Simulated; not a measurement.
# Counting the atoms in a cell of SnSe

SnSe in the cubic space group Fm3̄m, a = 5.898 Å. Cell and atoms were relaxed with LDA.

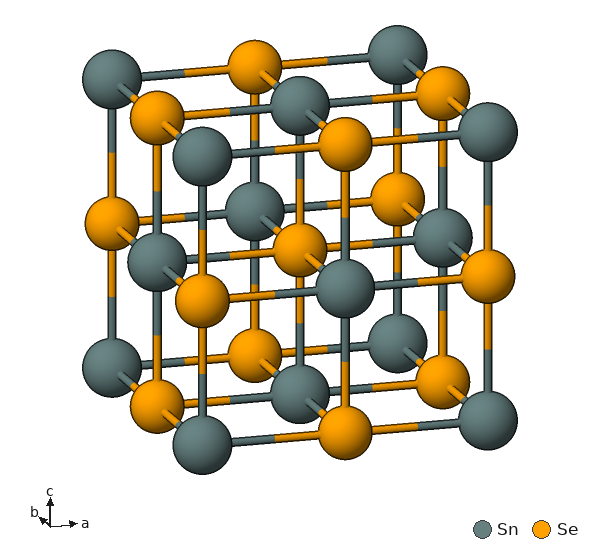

The picture shows more atoms than one cell owns: a corner is shared by eight cells, an edge by four and a face by two. That gives:

```
element        place  drawn  share of each  atoms
     Sn  at a corner      8            1/8      1
     Sn    on a face      6            1/2      3
     Se   on an edge     12            1/4      3
     Se       inside      1              1      1
```

So the cell holds 4 Sn and 4 Se, which is four formula units of SnSe.

Its volume is 205.16 Å³ and the atoms in it weigh 790.72 u, so the density is 790.72 × 1.6605 / 205.16 = 6.40 g/cm³.

The run (cell relaxation, LDA, SnSe, 2 atoms, k-mesh 12×12×12, cutoff 1170.1 eV) took 12 s on 4 threads of Arm Neoverse V2, shared host.
